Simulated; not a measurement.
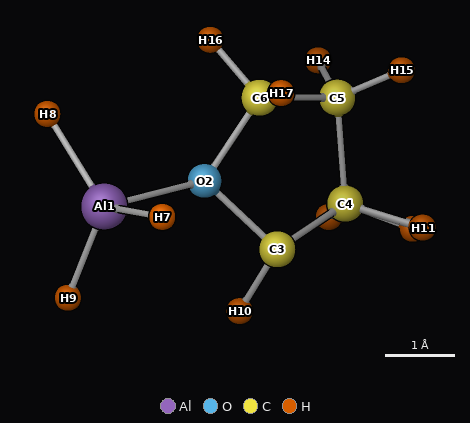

The structure as given in the input (ball-and-stick view, seen at a tilt; atoms are numbered from 1 in the order of the input). Sticks mark near contacts.

**Single-point calculation, with input and output: C4H11AlO**

- system: C4H11AlO
- method: RKS revPBE0/def2-SVPD

Some settings of this run were made unusual or wrong on purpose. The geometry comes from this level: PBE0-D4/def2-TZVP. Figures and captions count atoms from 1; the log counts them from 0 in places.

**Input file**
```yaml
crystal:
  periodic: [false, false, false]
  atoms:
    - {symbol: Al, position_ang: [-0.362938, 0.388656, 2.470520]}
    - {symbol: O, position_ang: [-0.397726, 0.124210, 0.581529]}
    - {symbol: C, position_ang: [-0.056387, -1.179569, 0.007585]}
    - {symbol: C, position_ang: [-0.161113, -0.991305, -1.501449]}
    - {symbol: C, position_ang: [0.210226, 0.525854, -1.728486]}
    - {symbol: C, position_ang: [0.358640, 1.010382, -0.295499]}
    - {symbol: H, position_ang: [1.228391, 0.120590, 2.725298]}
    - {symbol: H, position_ang: [-0.832931, 1.900863, 2.533088]}
    - {symbol: H, position_ang: [-1.358353, -0.751325, 2.899501]}
    - {symbol: H, position_ang: [-0.865709, -1.890705, 0.422330]}
    - {symbol: H, position_ang: [0.877094, -1.631032, -1.905775]}
    - {symbol: H, position_ang: [0.577094, -1.631032, -1.955775]}
    - {symbol: H, position_ang: [-1.134724, -1.205781, -1.862119]}
    - {symbol: H, position_ang: [-0.622155, 1.022692, -2.245250]}
    - {symbol: H, position_ang: [1.127135, 0.631973, -2.309934]}
    - {symbol: H, position_ang: [-0.088231, 2.017187, -0.136332]}
    - {symbol: H, position_ang: [1.402377, 1.086440, 0.082444]}
basis:
  gaussian: {orbitals: def2-SVPD}
hamiltonian: {xc: {name: revPBE0}}
accuracy: high
output: {forces: true}
```

Machine: 4 threads of Intel Xeon, 15 GiB of memory available, shared host.

Launched with:
```bash
dft run in.yaml --threads 4 --pin off --events-out ev --progress --plain --max-ram 11315MiB
```

**What the program printed**
```
Functional definition: revPBE0
  name "revPBE0"
  cite "Zhang & Yang, Phys. Rev. Lett. 80, 890 (1998) doi:10.1103/PhysRevLett.80.890"
  cite "Adamo & Barone, J. Chem. Phys. 110, 6158 (1999) doi:10.1063/1.478522"
  cite "Perdew, Burke & Ernzerhof, Phys. Rev. Lett. 77, 3865 (1996) doi:10.1103/PhysRevLett.77.3865"
  parameter a = 0.25
  parameter kappa = 1.245
  parameter beta = 0.06672455060314922
  exchange = (1 - a)*pbe_x(kappa = kappa, mu = beta*pi^2/3) + a*exact_x
  correlation = pbe_c(beta = beta)
4333 factors; integrals over basis functions are off by at most 3.6e-9 eV
mean field evaluation 1: about -12934.2012 eV, gradient 4.2e1 eV
mean field evaluation 2: about -12928.6815 eV, gradient 6.2e1 eV
mean field evaluation 4: about -12938.5630 eV, gradient 3.7e0 eV
mean field evaluation 8: about -12938.8541 eV, gradient 3.6e-1 eV
mean field evaluation 16: about -12938.8543 eV, gradient 5.9e-4 eV
mean field -12938.85431880 eV, -475.4941259455 hartree, gradient 3.3e-8 eV, S^2 0.000000; 0 other end points of the search recorded, 0 dependent functions left out
the calculation of the forces begins
reference -12938.85432450 eV, -475.4941261551 hartree; 28, 28 occupied and 187, 187 virtual orbitals, 4333 factors
Total energy: -12938.85432450 eV, -475.4941261551 hartree
Atom 0 at    -0.362938     0.388656     2.470520 Å, force     0.756438    -0.139720     0.454754 eV/Å
Atom 1 at    -0.397726     0.124210     0.581529 Å, force     1.396446     0.465877    -2.496159 eV/Å
Atom 2 at    -0.056387    -1.179569     0.007585 Å, force    -2.112804    -1.675701    -1.063271 eV/Å
Atom 3 at    -0.161113    -0.991305    -1.501449 Å, force    -3.745462     6.913810     7.478481 eV/Å
Atom 4 at     0.210226     0.525854    -1.728486 Å, force    -0.623130    -1.888196     0.503060 eV/Å
Atom 5 at     0.358640     1.010382    -0.295499 Å, force    -0.235245     1.763211     1.693984 eV/Å
Atom 6 at     1.228391     0.120590     2.725298 Å, force    -0.210143     0.120044     0.115523 eV/Å
Atom 7 at    -0.832931     1.900863     2.533088 Å, force    -0.136176     0.336273     0.031475 eV/Å
Atom 8 at    -1.358353    -0.751325     2.899501 Å, force    -0.315954    -0.263585     0.222730 eV/Å
Atom 9 at    -0.865709    -1.890705     0.422330 Å, force     1.234388     0.903333    -0.641123 eV/Å
Atom 10 at     0.877094    -1.631032    -1.905775 Å, force   114.991829    -0.191185    18.576590 eV/Å
Atom 11 at     0.577094    -1.631032    -1.955775 Å, force  -110.981098    -3.898684   -22.296401 eV/Å
Atom 12 at    -1.134724    -1.205781    -1.862119 Å, force    -0.245458    -1.772717    -1.795054 eV/Å
Atom 13 at    -0.622155     1.022692    -2.245250 Å, force     0.125044    -0.066674    -0.088333 eV/Å
Atom 14 at     1.127135     0.631973    -2.309934 Å, force     0.197782     0.213147    -0.144499 eV/Å
Atom 15 at    -0.088231     2.017187    -0.136332 Å, force     0.207029    -0.382399    -0.233828 eV/Å
Atom 16 at     1.402377     1.086440     0.082444 Å, force    -0.303487    -0.436832    -0.317930 eV/Å
Dipole moment:     0.152155    -0.205592    -2.135658 e Å
```

**Outcome**

| quantity | value |
| --- | --- |
| outcome | converged |
| total energy | −12938.8543 eV |
| SCF solution under orbital rotations | stable |
| largest force (length of the vector) | 116.483 eV/Å |
| dipole moment | 10.33 D |
| wall time | 12 s (CPU time 43 s) |
| peak memory | 1.6 GiB |

**Diagnosis**

The input was spoiled on purpose: two atoms are placed far too close. The run converged all the same; its numbers are those of the faulty input and shouldn't be used.
